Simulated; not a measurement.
# Formation energy of Sn_Ca in CaF₂

Sn on a Ca site (Sn_Ca) in CaF₂ (Fm3̄m), in a supercell of 81 atoms, by PBEsol. Formation energies are given with chemical potentials of the pure elements. For Ca that is the Ca-rich limit. Other conditions shift all charge states alike, by an amount that depends on the compounds of Sn too. The solid line is the lowest formation energy, dotted lines continue each charge state, and the slope is the charge.

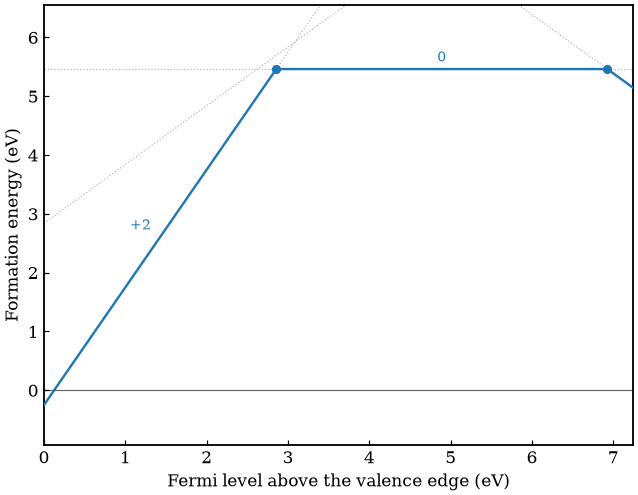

From the valence edge to the conduction edge the lowest charge state goes +2 → 0 → −1. The transition levels are ε(+2/0) = 2.85 eV and ε(0/−1) = 6.92 eV above the valence edge. +1 is never the lowest state: the defect goes from +2 straight to 0, which is called negative-U behaviour. The formation energy is negative below about 0.1 eV; the crystal would take up the defect until the Fermi level leaves that range.

Charge states from +2 to −1 were run. Charged states carry corrections for the periodic images and the potential's zero, of up to 0.94 eV. PBEsol gives a gap of 7.25 eV, probably less than the measured one, and it can misplace deep levels by an eV or more. The chemical potential of Sn is that of the pure element; where a compound with the host's elements holds it more firmly, the true limit is lower, which raises all these energies alike and leaves the levels alone.

Values given without a source come from calculations.

Measured cost of this study's runs, whether or not they are used above, all on 8 threads of Intel Xeon Platinum 8259CL at 2.50GHz (Skylake/Cascade Lake), shared host:

| run | level | formula | atoms | charge | k-mesh | cutoff | runs | wall time |
| --- | --- | --- | --- | --- | --- | --- | --- | --- |
| relaxation of atoms | PBEsol, spin-polarised | Ca26SnF54 | 81 | -1 | 1×1×1 | 420 eV | 1 | 2.5 min |
| relaxation of atoms | PBEsol | Ca26SnF54 | 81 | 0 | 1×1×1 | 420 eV | 1 | 38 s |
| relaxation of atoms | PBEsol, spin-polarised | Ca26SnF54 | 81 | +1 | 1×1×1 | 420 eV | 1 | 75 s |
| relaxation of atoms | PBEsol | Ca26SnF54 | 81 | +2 | 1×1×1 | 420 eV | 1 | 46 s |
| relaxation of atoms | PBEsol | CaF2 | 81 | 0 | 1×1×1 | 420 eV | 1 | 12 s |
| SCF and bands | PBEsol | CaF2 | 3 | 0 | 9×9×9 | 420 eV | 2 | 0.93 to 0.94 s each |
| SCF and fields at the nuclei, from a saved state | PBEsol, spin-polarised | Ca26SnF54 | 81 | -1 | 2×2×2 | 420 eV | 1 | 2.1 min |
| SCF, from a saved state | PBEsol | Ca26SnF54 | 81 | 0 | 2×2×2 | 420 eV | 4 | 54 to 57 s each |
| SCF and fields at the nuclei, from a saved state | PBEsol, spin-polarised | Ca26SnF54 | 81 | +1 | 2×2×2 | 420 eV | 1 | 1.8 min |
| SCF, from a saved state | PBEsol | Ca26SnF54 | 81 | +2 | 2×2×2 | 420 eV | 1 | 56 s |
| SCF | PBEsol | CaF2 | 81 | 0 | 2×2×2 | 420 eV | 1 | 18 s |
| place-levels (post-processing) | PBEsol | Ca26SnF54 | 81 | 0 | – | – | 1 | 0.95 s |

Each time is that of one step. Some steps read the files of earlier runs, which need not all be listed here.
